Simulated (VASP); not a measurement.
# GeAu2: a set of VASP runs, part 2 of 3

How do the results for GeAu2 move with the method? The cell is invented: other elements were put on sites of a known structure type. It may not be a known or stable phase. Left out of this account: 1 further run (bands with rSCAN + SOC: it ended without a result to show).

VASP 6.6.1, plane waves and PAW; the level of theory is named at each step.

Still holding for the runs below: The k-mesh is coarse for a metal.

So far, pressure (GPa): step 2 (relaxation of the start cell) 0.0635.

The database entry behind the starting cell differs from later determinations by our own check (c about 0.5 % long), so it need not match the best structure at ambient conditions.

### 3. Second relaxation

Level of this step: PBE; plane waves and PAW (Ge_d, Au); invented cell (VASP).

The basis stayed that of the start cell while the cell moved. A rerun from the cell reached resets it; the error of the finite cutoff stays.

Contents of INCAR:

```
SYSTEM = GeAu2
PREC = Accurate
ENCUT = 410
EDIFF = 1E-06
NELM = 100
ISMEAR = -1
SIGMA = 0.05
LREAL = .FALSE.
ALGO = Normal
GGA = PE
LORBIT = 11
LWAVE = .FALSE.
LCHARG = .FALSE.
IBRION = 2
NSW = 60
ISIF = 3
EDIFFG = -0.01
```

Contents of POSCAR:

```
GeAu2
1.0
    3.4172034512      0.0000000000      0.0000000000
   -1.7086017256      2.9593849992      0.0000000000
    0.0000000000      0.0000000000      5.7265987224
Ge Au
1 2
Direct
    0.0000000000      0.0000000000      0.0000000000
    0.3333333300      0.6666666700      0.3192305372
    0.6666666700      0.3333333300      0.6807694628
```

Contents of KPOINTS:

```
Automatic mesh
0
Gamma
7 7 4
0 0 0
```

PAW data sets: Ge_d and Au (PBE family, release 64).

On the command line:

```console
> mpirun -np 1 vasp_std
```

The log of the run:

```text
[... set-up lines as in an earlier step ...]
 entering main loop
       N       E                     dE             d eps       ncg     rms          rms(c)
DAV:   1     0.256872972427E+03    0.25687E+03   -0.15890E+04  1504   0.301E+03
DAV:   2     0.162839532248E+02   -0.24059E+03   -0.23194E+03  1316   0.675E+02
DAV:   3    -0.109773767894E+02   -0.27261E+02   -0.27041E+02  1382   0.130E+02
DAV:   4    -0.117475872461E+02   -0.77021E+00   -0.76976E+00  1394   0.225E+01
DAV:   5    -0.117646852199E+02   -0.17098E-01   -0.17096E-01  1510   0.365E+00    0.924E+00
DAV:   6    -0.108667940637E+02    0.89789E+00   -0.41575E+00  1388   0.158E+01    0.688E+00
DAV:   7    -0.108299310073E+02    0.36863E-01   -0.23145E-01  1420   0.427E+00    0.394E+00
DAV:   8    -0.108174956881E+02    0.12435E-01   -0.52355E-02  1616   0.243E+00    0.337E-01
DAV:   9    -0.108155474861E+02    0.19482E-02   -0.11357E-02  1656   0.127E+00    0.131E-01
DAV:  10    -0.108154883595E+02    0.59127E-04   -0.96420E-04  1388   0.274E-01    0.313E-02
DAV:  11    -0.108154935090E+02   -0.51494E-05   -0.29552E-05  1536   0.452E-02    0.723E-03
DAV:  12    -0.108154945565E+02   -0.10476E-05   -0.16011E-06  1042   0.128E-02    0.220E-03
DAV:  13    -0.108154944775E+02    0.78997E-07   -0.49966E-07   784   0.928E-03
   1 F= -.10815494E+02 E0= -.10810988E+02  d E =-.108155E+02
 curvature:   0.00 expect dE= 0.000E+00 dE for cont linesearch  0.000E+00
 trial: gam= 0.00000 g(F)=  0.610E-06 g(S)=  0.452E-03 ort = 0.000E+00 (trialstep = 0.100E+01)
 search vector abs. value=  0.453E-03
 bond charge predicted
       N       E                     dE             d eps       ncg     rms          rms(c)
DAV:   1    -0.108244842048E+02   -0.89896E-02   -0.14844E-01  1372   0.464E+00    0.598E-01
DAV:   2    -0.108165704531E+02    0.79138E-02   -0.21849E-02  1364   0.153E+00    0.241E-01
DAV:   3    -0.108158621431E+02    0.70831E-03   -0.12459E-03  1590   0.383E-01    0.156E-01
DAV:   4    -0.108156085707E+02    0.25357E-03   -0.36605E-04  1616   0.199E-01    0.432E-02
DAV:   5    -0.108155907861E+02    0.17785E-04   -0.29477E-05  1634   0.664E-02    0.132E-02
DAV:   6    -0.108155894038E+02    0.13823E-05   -0.44581E-06  1356   0.185E-02    0.442E-03
DAV:   7    -0.108155891839E+02    0.21986E-06   -0.46859E-07   700   0.622E-03
   2 F= -.10815589E+02 E0= -.10811095E+02  d E =-.947064E-04
[...]
3 F= -.10815626E+02 E0= -.10811128E+02  d E =-.131261E-03
[...]
4 F= -.10815624E+02 E0= -.10811126E+02  d E =-.129112E-03
[...]
5 F= -.10815626E+02 E0= -.10811128E+02  d E =-.131214E-03
[...]
6 F= -.10815626E+02 E0= -.10811128E+02  d E =-.131076E-03
[...]
7 F= -.10815695E+02 E0= -.10811214E+02  d E =-.697221E-04
 ZBRENT: can't locate minimum, use default step
 trial-energy change:   -0.000070  1 .order   -0.000082   -0.000092   -0.000072
 step:   3.7752(harm=  4.2514)  dis= 0.00050  next Energy=   -10.815833 (dE=-0.207E-03)
 bond charge predicted
       N       E                     dE             d eps       ncg     rms          rms(c)
DAV:   1    -0.108193575582E+02   -0.36619E-02   -0.15870E-01  1292   0.327E+00    0.368E-01
DAV:   2    -0.108168778370E+02    0.24797E-02   -0.32061E-03  1578   0.757E-01    0.209E-01
DAV:   3    -0.108159249549E+02    0.95288E-03   -0.80559E-04  1706   0.434E-01    0.748E-02
DAV:   4    -0.108158186688E+02    0.10629E-03   -0.18461E-04  1624   0.171E-01    0.238E-02
DAV:   5    -0.108158175184E+02    0.11505E-05   -0.18077E-05  1504   0.452E-02    0.932E-03
DAV:   6    -0.108158172072E+02    0.31112E-06   -0.33270E-07   736   0.820E-03
   8 F= -.10815817E+02 E0= -.10811349E+02  d E =-.191653E-03
 curvature:  -2.86 expect dE=-0.276E-04 dE for cont linesearch -0.515E-05
 trial: gam=-0.16757 g(F)=  0.788E-06 g(S)=  0.889E-05 ort = 0.155E-04 (trialstep = 0.151E+01)
 search vector abs. value=  0.823E-05
 reached required accuracy - stopping structural energy minimisation
```

It took 49 s on 1 MPI rank of Intel Xeon 6975P-C (Granite Rapids), shared host; peak memory 0.17 GiB.

From OUTCAR (step 3):

```text
  LATTYP: Found a hexagonal cell.
 ALAT       =     3.4172034512
 C/A-ratio  =     1.6758143916

The static configuration has the point symmetry D_3d.

 Found     28 irreducible k-points:

   ENCUT  =  410.0 eV  30.13 Ry    5.49 a.u.   5.64  5.64  9.45*2*pi/ulx,y,z

   NELECT =      36.0000    total number of electrons

 E-fermi :   7.3102

 k-point     1 :       0.0000    0.0000    0.0000
  band No.  band energies     occupation
    ...
     14       3.7524      2.00000
     15       3.8945      2.00000
     16       3.9371      2.00000
     17       3.9810      2.00000
     18       3.9810      2.00000
     19      12.3654      0.00000
     20      12.3655      0.00000
     21      15.6218      0.00000
     22      16.5874      0.00000

 k-point     2 :       0.1429    0.0000    0.0000
  band No.  band energies     occupation
    ...
     14       3.6668      2.00000
     15       3.7045      2.00000
     16       4.1529      2.00000
     17       4.3456      2.00000
     18       5.0717      2.00000
     19      10.2535      0.00000
     20      11.6423      0.00000
     21      14.7250      0.00000
     22      16.6397      0.00000

  Total       -0.0058924     -0.0058924     -0.0219867     -0.0000000     -0.0000000      0.0000000
  in kB       -0.1622712     -0.1622712     -0.6054896     -0.0000000     -0.0000000      0.0000000
  external PRESSURE =      -0.3100107 kB  Pullay stress =       0.0000000 kB

  energy-cutoff  :      410.00
  volume of cell :       58.18
      direct lattice vectors                 reciprocal lattice vectors
     3.430919320  0.000000000 -0.000000000     0.291467070  0.168278591  0.000000000
    -1.715459660  2.971263290  0.000000000     0.000000000  0.336557182  0.000000000
     0.000000000 -0.000000000  5.707069859     0.000000000  0.000000000  0.175221265

 POSITION                                       TOTAL-FORCE (eV/Angst)
 -----------------------------------------------------------------------------------
      3.43092      0.00000     -0.00000         0.000000      0.000000      0.000000
     -0.00000      1.98084      1.82129        -0.000000      0.000000     -0.002857
      1.71546      0.99042      3.88578         0.000000     -0.000000      0.002857
 -----------------------------------------------------------------------------------
    total drift:                                0.000000      0.000000     -0.000000

  FREE ENERGIE OF THE ION-ELECTRON SYSTEM (eV)
  ---------------------------------------------------
  free  energy   TOTEN  =       -10.8158172072 eV

  energy  without entropy=      -10.8068811713  energy(sigma->0) =      -10.81134919

 total charge
# of ion       s       p       d       tot
------------------------------------------
    1        1.215   0.938  10.046  12.199
    2        0.640   0.286   8.721   9.647
    3        0.640   0.286   8.721   9.647
--------------------------------------------------
tot          2.494   1.511  27.487  31.493

[... 4 parts as in an earlier step ...]

[... 7 further parts left out ...]
```

CONTCAR:

```
GeAu2
   1.00000000000000
     3.4309193198183947    0.0000000000000000   -0.0000000000000000
    -1.7154596599091974    2.9712632898652598    0.0000000000000000
     0.0000000000000000   -0.0000000000000000    5.7070698585947568
  Ge              Au
     1     2
Direct
     1.0000000000000000    0.0000000000000000    0.0000000000000000
     0.3333333300000021    0.6666666699999979    0.3191284825781073
     0.6666666699999979    0.3333333300000021    0.6808715174218924
```

Relaxation path:

```csv
step,energy less that of the first step (eV),largest force (eV/Å),pressure (GPa),volume (Å³)
1,0.0000,0.0025,0.25,57.91
2,-0.0001,0.0015,-0.16,58.17
3,-0.0001,0.0025,0.02,58.07
4,-0.0001,0.0016,-0.09,58.11
5,-0.0001,0.0018,0.01,58.09
6,-0.0001,0.0019,-0.06,58.10
7,-0.0002,0.0021,-0.05,58.12
8,-0.0003,0.0029,-0.03,58.18
```

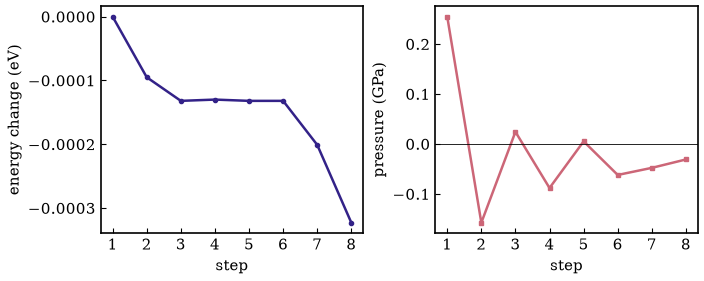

Energy and pressure along the relaxation.

```csv
"conventional cell, symmetrised",before,after,change
a (Å),3.417,3.431,+0.4 %
b (Å),3.417,3.431,+0.4 %
c (Å),5.727,5.707,-0.3 %
volume (Å³/atom),19.30,19.39,+0.5 %
```

Final coordinates:

```
Ge Au
1.0
     3.43092    0.00000    0.00000
    -1.71546    2.97126    0.00000
     0.00000    0.00000    5.70707
Ge Au
1 2
Direct
  0.00000 0.00000 0.00000
  0.33333 0.66667 0.31913
  0.66667 0.33333 0.68087
```

Numbers from this step:

```
free energy (TOTEN)             : -10.82 eV
energy at zero smearing         : -10.81 eV
Fermi energy                    : 7.310 eV
pressure                        : -0.03100 GPa
SCF cycles over all ionic steps : 48
```

It ends with a largest force of 0.003 eV/Å and a pressure of -0.03 GPa.

### 4. Reference run

A single point writes out density, ELF and potential.

Changes to INCAR since step 3:

```diff
@@ -12,6 +12,5 @@
 LWAVE = .FALSE.
-LCHARG = .FALSE.
-IBRION = 2
-NSW = 60
-ISIF = 3
-EDIFFG = -0.01
+LCHARG = .TRUE.
+ISIF = 2
+LELF = .TRUE.
+LVHAR = .TRUE.
```

Contents of POSCAR:

```
GeAu2
1.0
    3.4309193198      0.0000000000      0.0000000000
   -1.7154596599      2.9712632899      0.0000000000
    0.0000000000      0.0000000000      5.7070698586
Ge Au
1 2
Direct
    0.0000000000      0.0000000000      0.0000000000
    0.3333333300      0.6666666700      0.3191284826
    0.6666666700      0.3333333300      0.6808715174
```

KPOINTS is that of step 3.

On the command line:

```console
> mpirun -np 1 vasp_std
```

The log of the run:

```text
[... set-up lines as in an earlier step ...]
 entering main loop
       N       E                     dE             d eps       ncg     rms          rms(c)
DAV:   1     0.274030536070E+03    0.27403E+03   -0.15911E+04  1456   0.302E+03
DAV:   2     0.172708888083E+02   -0.25676E+03   -0.24686E+03  1358   0.714E+02
DAV:   3    -0.109109248124E+02   -0.28182E+02   -0.27843E+02  1376   0.132E+02
DAV:   4    -0.117411753871E+02   -0.83025E+00   -0.82792E+00  1406   0.233E+01
DAV:   5    -0.117605144489E+02   -0.19339E-01   -0.19338E-01  1444   0.387E+00    0.916E+00
DAV:   6    -0.108674154701E+02    0.89310E+00   -0.41502E+00  1412   0.158E+01    0.681E+00
DAV:   7    -0.108304542453E+02    0.36961E-01   -0.22898E-01  1388   0.425E+00    0.391E+00
DAV:   8    -0.108181281860E+02    0.12326E-01   -0.51952E-02  1614   0.241E+00    0.336E-01
DAV:   9    -0.108162172388E+02    0.19109E-02   -0.11178E-02  1668   0.127E+00    0.130E-01
DAV:  10    -0.108161572765E+02    0.59962E-04   -0.95250E-04  1406   0.271E-01    0.306E-02
DAV:  11    -0.108161623111E+02   -0.50346E-05   -0.29243E-05  1514   0.440E-02    0.717E-03
DAV:  12    -0.108161633984E+02   -0.10873E-05   -0.15731E-06  1038   0.122E-02    0.217E-03
DAV:  13    -0.108161633237E+02    0.74712E-07   -0.48092E-07   790   0.921E-03
   1 F= -.10816163E+02 E0= -.10811695E+02  d E =-.893605E-02
```

Run time: 14 s. Hardware: 1 MPI rank; peak memory 0.17 GiB.

Parts of OUTCAR (step 4):

```text
  LATTYP: Found a hexagonal cell.
 ALAT       =     3.4309193198
 C/A-ratio  =     1.6634229274

The static configuration has the point symmetry D_3d.

 Found     28 irreducible k-points:

   ENCUT  =  410.0 eV  30.13 Ry    5.49 a.u.   5.66  5.66  9.42*2*pi/ulx,y,z

   NELECT =      36.0000    total number of electrons

 E-fermi :   7.3103

 k-point     1 :       0.0000    0.0000    0.0000
  band No.  band energies     occupation
    ...
     14       3.7524      2.00000
     15       3.8945      2.00000
     16       3.9372      2.00000
     17       3.9811      2.00000
     18       3.9811      2.00000
     19      12.3655      0.00000
     20      12.3656      0.00000
     21      15.6219      0.00000
     22      16.5876      0.00000

 k-point     2 :       0.1429   -0.0000    0.0000
  band No.  band energies     occupation
    ...
     14       3.6669      2.00000
     15       3.7045      2.00000
     16       4.1530      2.00000
     17       4.3456      2.00000
     18       5.0717      2.00000
     19      10.2536      0.00000
     20      11.6424      0.00000
     21      14.7251      0.00000
     22      16.6397      0.00000

  Total       -0.0068654     -0.0068654     -0.0267808     -0.0000000      0.0000000     -0.0000000
  in kB       -0.1890655     -0.1890655     -0.7375130     -0.0000000      0.0000000     -0.0000000
  external PRESSURE =      -0.3718813 kB  Pullay stress =       0.0000000 kB

  energy-cutoff  :      410.00
  volume of cell :       58.18
      direct lattice vectors                 reciprocal lattice vectors
     3.430919320  0.000000000  0.000000000     0.291467070  0.168278591  0.000000000
    -1.715459660  2.971263290  0.000000000     0.000000000  0.336557182  0.000000000
     0.000000000  0.000000000  5.707069859     0.000000000  0.000000000  0.175221265

 POSITION                                       TOTAL-FORCE (eV/Angst)
 -----------------------------------------------------------------------------------
      0.00000      0.00000      0.00000        -0.000000      0.000000     -0.000000
     -0.00000      1.98084      1.82129        -0.000000      0.000000     -0.002973
      1.71546      0.99042      3.88578         0.000000     -0.000000      0.002973
 -----------------------------------------------------------------------------------
    total drift:                               -0.000000     -0.000000      0.000000

  FREE ENERGIE OF THE ION-ELECTRON SYSTEM (eV)
  ---------------------------------------------------
  free  energy   TOTEN  =       -10.8161633237 eV

  energy  without entropy=      -10.8072272761  energy(sigma->0) =      -10.81169530

[... 5 parts as in an earlier step ...]

[... 6 further parts left out ...]
```

Numbers from this step:

```
SCF cycles : 13
pressure   : -0.03719 GPa
```

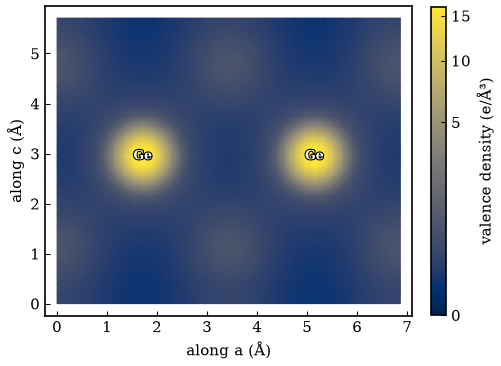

Valence density in the ac plane at fractional y = 0.000, with atoms of Ge within 0.2 Å of it. It is the smooth field of the valence electrons, not physical close to the nuclei. The map starts off the cell's origin, so that atoms lie inside it. The colour scale is stretched toward low values.

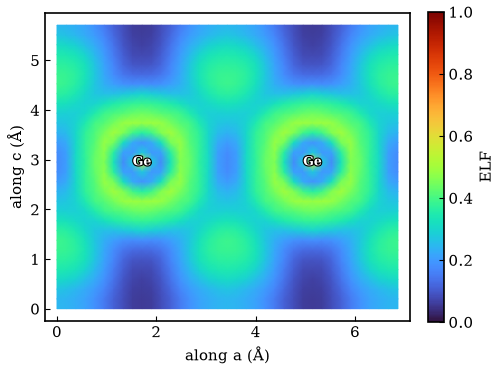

ELF in the ac plane at fractional y = 0.000, with atoms of Ge within 0.2 Å of it. It is the smooth field of the valence electrons, not physical close to the nuclei. The map starts off the cell's origin, so that atoms lie inside it.

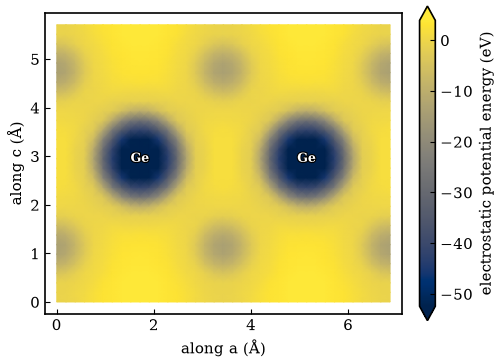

Electrostatic potential energy in the ac plane at fractional y = 0.000, with atoms of Ge within 0.2 Å of it. With pseudopotentials it is smooth inside the atoms' cores, unlike the true potential. The map starts off the cell's origin, so that atoms lie inside it.

In this run the pressure is -0.04 GPa, small enough to go on.

(Part 2 of 3 ends here.)

[Lines on the potential files, build, host, timing and source positions are cut from VASP's logs without a mark.]

[Logs are printed without paths, hosts, clocks, repeated set-up lines and the standing remarks that a program may print on its own settings, such as how far it seeks lower states.]

[Hosts, paths, dates, database ids (printed as entryN), source tags and the programs' standing remarks are cut or masked in the printed files.]

[A measured line is paired with the nearest computed mode of its activity, which favours agreement.]

[In band tables of VASP the shares of atoms and orbitals are scaled to a sum of 1 inside the atoms' spheres.]
